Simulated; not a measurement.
**Cl3H2InSe: a spread of methods and bases**

How do the results and run time of Cl3H2InSe respond when the settings are drawn wide?

The runs use an electronic-structure code, Gaussian basis; the settings change from run to run.

## Step 1: The geometry

The structure was relaxed beforehand with PBE0-D4 in a triple-zeta def2 set. In takes a core potential in def2 sets; no spin-orbit term is included.

7 atoms, charge 0, spin multiplicity 1.

Atoms are counted from 1 here; the program's logs count them from 0.

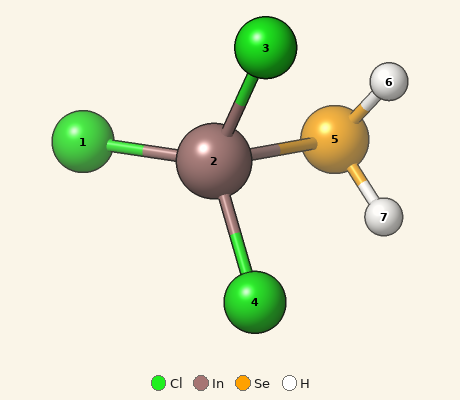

The structure; chlorine green, indium brown, selenium orange, hydrogen white; atoms are numbered from 1 in the order of the file.

## Step 2: BLYP/def2-TZVPD

This run has charge -1, multiplicity 2.

Contents of in.yaml:

```yaml
crystal:
  periodic: [false, false, false]
  atoms:
    - {symbol: Cl, position_ang: [-1.510133, -2.177176, 1.389390]}
    - {symbol: In, position_ang: [0.178212, -1.095698, 0.229204]}
    - {symbol: Cl, position_ang: [2.099736, -0.489416, 1.391620]}
    - {symbol: Cl, position_ang: [0.387572, -1.508319, -2.050460]}
    - {symbol: Se, position_ang: [-0.917230, 1.514999, 0.000687]}
    - {symbol: H, position_ang: [0.361346, 2.112970, 0.412624]}
    - {symbol: H, position_ang: [-0.538303, 1.574640, -1.418766]}
basis:
  gaussian: {orbitals: def2-TZVPD}
total_charge: -1
magnetization: {spin_polarized: true, initial_magnetization: 1}
hamiltonian: {xc: {name: BLYP}}
output: {forces: true}
```

Run with:

```console
dft run in.yaml --threads 4 --pin off --events-out ev --progress --plain --max-ram 11315MiB
```

The log of the run:

```text
Functional definition: BLYP
  name "BLYP"
  cite "Becke, Phys. Rev. A 38, 3098 (1988) doi:10.1103/PhysRevA.38.3098"
  cite "Lee, Yang & Parr, Phys. Rev. B 37, 785 (1988) doi:10.1103/PhysRevB.37.785"
  parameter beta = 0.0042
  parameter a = 0.04918
  parameter b = 0.132
  parameter c = 0.2533
  parameter d = 0.349
  exchange = b88_x(beta = beta)
  correlation = lyp_c(a = a, b = b, c = c, d = d)
1796 factors; their error is unknown
mean field evaluation 1: about -108128.7200 eV, gradient 1.9e1 eV
mean field evaluation 2: about -108122.4433 eV, gradient 3.7e1 eV
mean field evaluation 4: about -108130.0355 eV, gradient 4.1e0 eV
mean field evaluation 8: about -108130.1369 eV, gradient 6.7e-2 eV
mean field evaluation 16: about -108130.1109 eV, gradient 5.2e-4 eV
mean field evaluation 32: about -108130.0133 eV, gradient 1.1e0 eV
mean field -108130.11089143 eV, -3973.7082820384 hartree, gradient 1.3e-5 eV, S^2 0.750362; 6 other end points of the search recorded, 0 dependent functions left out
the calculation of the forces begins
reference -108130.11120201 eV, -3973.7082934519 hartree; 55, 54 occupied and 214, 215 virtual orbitals, 1796 factors
Total energy: -108130.11120201 eV, -3973.7082934519 hartree
Atom 0 at    -1.510133    -2.177176     1.389390 Å, force    -1.736439    -1.205077     1.220724 eV/Å
Atom 1 at     0.178212    -1.095698     0.229204 Å, force    -0.056976     0.100572    -0.001243 eV/Å
Atom 2 at     2.099736    -0.489416     1.391620 Å, force     1.935084     0.532908     1.156509 eV/Å
Atom 3 at     0.387572    -1.508319    -2.050460 Å, force     0.238371    -0.476878    -2.254636 eV/Å
Atom 4 at    -0.917230     1.514999     0.000687 Å, force    -0.776058     0.709763     0.173399 eV/Å
Atom 5 at     0.361346     2.112970     0.412624 Å, force     0.316241     0.240001     0.094236 eV/Å
Atom 6 at    -0.538303     1.574640    -1.418766 Å, force     0.079777     0.098710    -0.388989 eV/Å
Dipole moment:    -0.207516     0.471779    -0.036522 e Å
```

It took 18 s on 4 threads of Arm Neoverse V1, shared host; peak memory 0.77 GiB.

Largest force 2.441 eV/Å, ⟨S²⟩ 0.750.

## Step 3: HF/STO-3G

in.yaml: that of step 2 with these lines changed.

```diff
@@ -11,6 +11,4 @@
 basis:
-  gaussian: {orbitals: def2-TZVPD}
-total_charge: -1
-magnetization: {spin_polarized: true, initial_magnetization: 1}
-hamiltonian: {xc: {name: BLYP}}
+  gaussian: {orbitals: STO-3G}
+hamiltonian: {xc: {name: HF}}
 output: {forces: true}
```

The command is unchanged.

The log of the run:

```text
Functional definition: HF
  name "HF"
  cite "Fock, Z. Phys. 61, 126 (1930) doi:10.1007/BF01340294"
  parent pbe
  exchange = exact_x
  correlation = 0
871 factors; integrals over basis functions are off by at most 4.2e-5 eV
mean field evaluation 1: about -256373.4751 eV, gradient 1.7e1 eV
mean field evaluation 2: about -256373.5005 eV, gradient 1.7e1 eV
mean field evaluation 4: about -256375.4965 eV, gradient 7.7e-1 eV
mean field evaluation 8: about -256375.5018 eV, gradient 2.2e-5 eV
mean field -256375.50183903 eV, -9421.6259150278 hartree, gradient 5.7e-5 eV, S^2 0.000000; 0 other end points of the search recorded, 0 dependent functions left out
the calculation of the forces begins
reference -256375.50183903 eV, -9421.6259150278 hartree; 68, 68 occupied and 6, 6 virtual orbitals, 871 factors
Total energy: -256375.50183903 eV, -9421.6259150278 hartree
Atom 0 at    -1.510133    -2.177176     1.389390 Å, force     0.494299     0.255419    -0.321307 eV/Å
Atom 1 at     0.178212    -1.095698     0.229204 Å, force    -0.206546    -0.043527     0.113850 eV/Å
Atom 2 at     2.099736    -0.489416     1.391620 Å, force    -0.570157    -0.147988    -0.378837 eV/Å
Atom 3 at     0.387572    -1.508319    -2.050460 Å, force    -0.043278     0.164360     0.679040 eV/Å
Atom 4 at    -0.917230     1.514999     0.000687 Å, force     1.320734    -0.339295    -0.548906 eV/Å
Atom 5 at     0.361346     2.112970     0.412624 Å, force    -0.628874    -0.023320    -0.039425 eV/Å
Atom 6 at    -0.538303     1.574640    -1.418766 Å, force    -0.366178     0.134349     0.495586 eV/Å
Dipole moment:    -0.183178     1.201879    -0.262662 e Å
```

It took 1 s on 4 threads of Arm Neoverse V1, shared host.

Largest force 1.470 eV/Å, dipole 5.97 D.

## Step 4: RPBE/def2-TZVPP

Options: the search for lower states set to light.

in.yaml: that of step 3 with these lines changed.

```diff
@@ -11,4 +11,5 @@
 basis:
-  gaussian: {orbitals: STO-3G}
-hamiltonian: {xc: {name: HF}}
+  gaussian: {orbitals: def2-TZVPP}
+hamiltonian: {xc: {name: RPBE}}
+scf: {lower_state_search: light}
 output: {forces: true}
```

Same command.

The log of the run:

```text
Functional definition: RPBE
  name "RPBE"
  cite "Hammer, Hansen & Nørskov, Phys. Rev. B 59, 7413 (1999) doi:10.1103/PhysRevB.59.7413"
  cite "Perdew, Burke & Ernzerhof, Phys. Rev. Lett. 77, 3865 (1996) doi:10.1103/PhysRevLett.77.3865"
  parameter kappa = 0.804
  parameter beta = 0.06672455060314922
  exchange = rpbe_x(kappa = kappa, mu = beta*pi^2/3)
  correlation = pbe_c(beta = beta)
1775 factors; their error is unknown
mean field evaluation 1: about -108121.5635 eV, gradient 3.4e1 eV
mean field evaluation 2: about -108117.8909 eV, gradient 5.3e1 eV
mean field evaluation 4: about -108124.1428 eV, gradient 2.3e0 eV
mean field evaluation 8: about -108124.1530 eV, gradient 4.1e-2 eV
mean field evaluation 16: about -108124.0998 eV, gradient 1.7e-4 eV
mean field -108124.09983428 eV, -3973.4873797626 hartree, gradient 3.2e-5 eV, S^2 0.000000; 0 other end points of the search recorded, 0 dependent functions left out
the calculation of the forces begins
reference -108124.09989377 eV, -3973.4873819487 hartree; 54, 54 occupied and 198, 198 virtual orbitals, 1775 factors
Total energy: -108124.09989377 eV, -3973.4873819487 hartree
Atom 0 at    -1.510133    -2.177176     1.389390 Å, force    -0.407658    -0.277217     0.284940 eV/Å
Atom 1 at     0.178212    -1.095698     0.229204 Å, force     0.021010    -0.042599     0.002178 eV/Å
Atom 2 at     2.099736    -0.489416     1.391620 Å, force     0.476914     0.113351     0.287762 eV/Å
Atom 3 at     0.387572    -1.508319    -2.050460 Å, force     0.060656    -0.134348    -0.549009 eV/Å
Atom 4 at    -0.917230     1.514999     0.000687 Å, force    -0.478260     0.178817     0.182457 eV/Å
Atom 5 at     0.361346     2.112970     0.412624 Å, force     0.241922     0.127797     0.055261 eV/Å
Atom 6 at    -0.538303     1.574640    -1.418766 Å, force     0.085416     0.034199    -0.263589 eV/Å
Dipole moment:    -0.259325     0.959859    -0.154306 e Å
```

Wall time 3.9 s (4 threads of Arm Neoverse V1, shared host).

Largest force 0.569 eV/Å, dipole 4.83 D.

## Step 5: RPBE/def2-TZVPD

This run has high accuracy.

in.yaml: that of step 4 with these lines changed.

```diff
@@ -11,5 +11,4 @@
 basis:
-  gaussian: {orbitals: def2-TZVPP}
+  gaussian: {orbitals: def2-TZVPD}
 hamiltonian: {xc: {name: RPBE}}
-scf: {lower_state_search: light}
-output: {forces: true}
+accuracy: high
```

Same command.

The log of the run:

```text
Functional definition: RPBE
  name "RPBE"
  cite "Hammer, Hansen & Nørskov, Phys. Rev. B 59, 7413 (1999) doi:10.1103/PhysRevB.59.7413"
  cite "Perdew, Burke & Ernzerhof, Phys. Rev. Lett. 77, 3865 (1996) doi:10.1103/PhysRevLett.77.3865"
  parameter kappa = 0.804
  parameter beta = 0.06672455060314922
  exchange = rpbe_x(kappa = kappa, mu = beta*pi^2/3)
  correlation = pbe_c(beta = beta)
4297 factors; integrals over basis functions are off by at most 6.3e-9 eV
mean field evaluation 1: about -108121.4915 eV, gradient 3.4e1 eV
mean field evaluation 2: about -108117.5589 eV, gradient 5.5e1 eV
mean field evaluation 4: about -108124.1397 eV, gradient 2.5e0 eV
mean field evaluation 8: about -108124.1517 eV, gradient 2.5e-1 eV
mean field evaluation 16: about -108124.1518 eV, gradient 1.9e-5 eV
mean field -108124.15182571 eV, -3973.4892904123 hartree, gradient 4.4e-8 eV, S^2 0.000000; 0 other end points of the search recorded, 0 dependent functions left out
reference -108124.15183217 eV, -3973.4892906499 hartree; 54, 54 occupied and 215, 215 virtual orbitals, 4297 factors
Total energy: -108124.15183217 eV, -3973.4892906499 hartree
```

It took 22 s on 4 threads of Arm Neoverse V1, shared host; peak memory 1.9 GiB.

## Step 6: RPBE/x2c-TZVPPall

Options: charge -1, multiplicity 2, restricted open-shell orbitals, D4 dispersion.

in.yaml: that of step 5 with these lines changed.

```diff
@@ -11,4 +11,6 @@
 basis:
-  gaussian: {orbitals: def2-TZVPD}
-hamiltonian: {xc: {name: RPBE}}
-accuracy: high
+  gaussian: {orbitals: x2c-TZVPPall}
+total_charge: -1
+magnetization: {spin_polarized: false, initial_magnetization: 1}
+hamiltonian: {xc: {name: RPBE}, dispersion: d4}
+output: {forces: true}
```

Same command.

The log of the run:

```text
Functional definition: RPBE
  name "RPBE"
  cite "Hammer, Hansen & Nørskov, Phys. Rev. B 59, 7413 (1999) doi:10.1103/PhysRevB.59.7413"
  cite "Perdew, Burke & Ernzerhof, Phys. Rev. Lett. 77, 3865 (1996) doi:10.1103/PhysRevLett.77.3865"
  parameter kappa = 0.804
  parameter beta = 0.06672455060314922
  exchange = rpbe_x(kappa = kappa, mu = beta*pi^2/3)
  correlation = pbe_c(beta = beta)
1941 factors; their error is unknown
mean field evaluation 1: about -263865.6988 eV, gradient 2.6e1 eV
mean field evaluation 2: about -263860.1460 eV, gradient 4.9e1 eV
mean field evaluation 4: about -263866.9367 eV, gradient 3.6e0 eV
mean field evaluation 8: about -263865.1363 eV, gradient 1.5e1 eV
mean field evaluation 16: about -263866.9584 eV, gradient 2.9e-1 eV
mean field evaluation 32: about -263769.9475 eV, gradient 3.3e2 eV
mean field evaluation 64: about -263866.3606 eV, gradient 3.1e0 eV
mean field evaluation 96: about -263866.9620 eV, gradient 8.1e-1 eV
mean field -263866.94345670 eV, -9696.9313165954 hartree, gradient 9.3e-7 eV, S^2 0.750000; 8 other end points of the search recorded, 0 dependent functions left out
the calculation of the forces begins
reference -263866.94350158 eV, -9696.9313182448 hartree; 69, 68 occupied and 193, 194 virtual orbitals, 1941 factors
Total energy: -263867.67217624 eV, -9696.9580965447 hartree
Relativity: scalar
Atom 0 at    -1.510133    -2.177176     1.389390 Å, force    -2.005251    -1.315600     1.311515 eV/Å
Atom 1 at     0.178212    -1.095698     0.229204 Å, force     0.007760     0.097026     0.084163 eV/Å
Atom 2 at     2.099736    -0.489416     1.391620 Å, force     2.264383     0.701838     1.312344 eV/Å
Atom 3 at     0.387572    -1.508319    -2.050460 Å, force     0.193273    -0.452348    -2.461681 eV/Å
Atom 4 at    -0.917230     1.514999     0.000687 Å, force    -0.928854     0.781754     0.573928 eV/Å
Atom 5 at     0.361346     2.112970     0.412624 Å, force     0.206118    -0.094690    -0.076269 eV/Å
Atom 6 at    -0.538303     1.574640    -1.418766 Å, force     0.262572     0.282020    -0.743999 eV/Å
Dipole moment:    -0.313441     0.927000    -0.127746 e Å
```

It took 38 s on 4 threads of Arm Neoverse V1, shared host; peak memory 1.1 GiB.

Largest force 2.733 eV/Å.

## Step 7: B97M-V/STO-3G

This run has a point charge of 2.00 e beside it.

in.yaml: that of step 6 with these lines changed.

```diff
@@ -11,6 +11,3 @@
 basis:
-  gaussian: {orbitals: x2c-TZVPPall}
-total_charge: -1
-magnetization: {spin_polarized: false, initial_magnetization: 1}
-hamiltonian: {xc: {name: RPBE}, dispersion: d4}
-output: {forces: true}
+  gaussian: {orbitals: STO-3G, point_charges: [{charge: 2.00, position_ang: [5.669, 0.721, 0.439]}]}
+hamiltonian: {xc: {name: B97M-V}}
```

Same command.

The log of the run:

```text
Functional definition: B97M-V
  name "B97M-V"
  cite "Mardirossian & Head-Gordon, J. Chem. Phys. 142, 074111 (2015) doi:10.1063/1.4907719"
  cite "Becke, J. Chem. Phys. 107, 8554 (1997) doi:10.1063/1.475007"
  cite "Vydrov & Van Voorhis, J. Chem. Phys. 133, 244103 (2010) doi:10.1063/1.3521275"
  # Of w^i u^j: cxij and so on, Table III.
  parameter cx00 = 1.000
  parameter cx01 = 1.308
  parameter cx02 = 1.901
  parameter cx10 = 0.416
  parameter cx11 = 3.070
  parameter css00 = 1.000
  parameter css02 = -1.855
  parameter css10 = -5.668
  parameter css32 = -20.497
  parameter css42 = -20.364
  parameter cos00 = 1.000
  parameter cos01 = 1.573
  parameter cos03 = -6.298
  parameter cos10 = 2.535
  parameter cos32 = -6.427
  parameter b = 6.0
  parameter c = 0.01
  gx(w, u) = cx00 + cx01*u + cx02*u^2 + (cx10 + cx11*u)*w
  gss(w, u) = css00 + css02*u^2 + css10*w + (css32*w^3 + css42*w^4)*u^2
  gos(w, u) = cos00 + cos01*u + cos03*u^3 + cos10*w + cos32*w^3*u^2
  exchange = spin_sum(e_x_unif_s*gx(b97_w, b97_u_x))
  correlation = spin_sum(e_c_pw_mod_same_spin*gss(b97_w, b97_u_same))
      + integral(e_c_pw_mod_opposite_spin*gos(b97_w_opposite, b97_u_opposite)) + vv10(b, c)
871 factors; integrals over basis functions are off by at most 4.2e-5 eV
mean field evaluation 1: about -256496.2333 eV, gradient 2.3e1 eV
mean field evaluation 2: about -256496.5529 eV, gradient 2.3e1 eV
mean field evaluation 4: about -256499.2887 eV, gradient 5.6e-1 eV
mean field evaluation 8: about -256499.2823 eV, gradient 4.7e-3 eV
mean field -256499.28226901 eV, -9426.1747619282 hartree, gradient 2.4e-5 eV, S^2 0.000000; 0 other end points of the search recorded, 0 dependent functions left out
reference -256499.28230268 eV, -9426.1747631656 hartree; 68, 68 occupied and 6, 6 virtual orbitals, 871 factors
Total energy: -256499.28230268 eV, -9426.1747631656 hartree
```

Wall time 4.2 s (4 threads of Arm Neoverse V1, shared host).

## Step 8: rPW86-PBE/STO-3G

Set apart from the defaults: charge -1, multiplicity 2, restricted open-shell orbitals, D4 dispersion.

in.yaml: that of step 7 with these lines changed.

```diff
@@ -11,3 +11,5 @@
 basis:
-  gaussian: {orbitals: STO-3G, point_charges: [{charge: 2.00, position_ang: [5.669, 0.721, 0.439]}]}
-hamiltonian: {xc: {name: B97M-V}}
+  gaussian: {orbitals: STO-3G}
+total_charge: -1
+magnetization: {spin_polarized: false, initial_magnetization: 1}
+hamiltonian: {xc: {name: rPW86-PBE}, dispersion: d4}
```

Same command.

The log of the run:

```text
Functional definition: rPW86-PBE
  name "rPW86-PBE"
  cite "Murray, Lee & Langreth, J. Chem. Theory Comput. 5, 2754 (2009) doi:10.1021/ct900365q"
  cite "Perdew, Burke & Ernzerhof, Phys. Rev. Lett. 77, 3865 (1996) doi:10.1103/PhysRevLett.77.3865"
  parent pbe
  exchange = rpw86_x
  correlation = pbe_c
872 factors; integrals over basis functions are off by at most 4.1e-5 eV
mean field evaluation 1: about -256585.9521 eV, gradient 2.2e1 eV
mean field evaluation 2: about -256585.9351 eV, gradient 2.2e1 eV
mean field evaluation 4: about -256588.9004 eV, gradient 7.4e0 eV
mean field evaluation 8: about -256589.2371 eV, gradient 4.0e0 eV
mean field evaluation 16: about -256589.6939 eV, gradient 1.9e-2 eV
mean field evaluation 32: about -256588.8852 eV, gradient 4.9e0 eV
mean field evaluation 64: about -256589.1057 eV, gradient 5.5e0 eV
mean field -256589.69192393 eV, -9429.4972554647 hartree, gradient 5.2e-5 eV, S^2 0.750000; 10 other end points of the search recorded, 0 dependent functions left out
reference -256589.69199993 eV, -9429.4972582576 hartree; 69, 68 occupied and 5, 6 virtual orbitals, 872 factors
Total energy: -256590.02768610 eV, -9429.5095944967 hartree
```

Run time: 13 s. Hardware: 4 threads of Arm Neoverse V1, shared host.

## Step 9: All runs side by side

| level | charge | multiplicity | geometry | functions | energy (eV) | time |
| --- | --- | --- | --- | --- | --- | --- |
| BLYP/def2-TZVPD | -1 | 2 | relaxed | 269 | -108130.111 | 18 s |
| HF/STO-3G | 0 | 1 | relaxed | 74 | -256375.502 | 1 s |
| RPBE/def2-TZVPP | 0 | 1 | relaxed | 252 | -108124.100 | 3.9 s |
| RPBE/def2-TZVPD | 0 | 1 | relaxed | 269 | -108124.152 | 22 s |
| RPBE/x2c-TZVPPall | -1 | 2 | relaxed | 262 | -263867.672 | 38 s |
| B97M-V/STO-3G | 0 | 1 | relaxed, point charge | 74 | -256499.282 | 4.2 s |
| rPW86-PBE/STO-3G | -1 | 2 | relaxed | 74 | -256590.028 | 13 s |

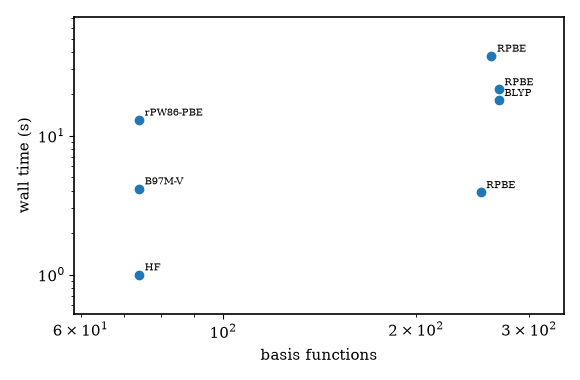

Wall time against the number of basis functions (shared host).

## Step 10: Results

| quantity | value |
| --- | --- |
| runs | 7 |
| quickest | HF/STO-3G, 1 s |
| slowest | RPBE/x2c-TZVPPall, 38 s |
| spread of total energies, same state and geometry | 148251.4 eV |
| dipole, same state and geometry | 4.83 to 5.97 D |

In words: RPBE/x2c-TZVPPall took 38 times as long as HF/STO-3G. The jobs differ in tasks and options as well as level. Total energies at one charge and spin differ by 148251 eV between levels, so only differences within one level mean anything. At the PBE0-D4/def2-TZVP geometry and in the same state, the sound runs without point charges leave forces up to 1.47 eV/Å (HF/STO-3G).
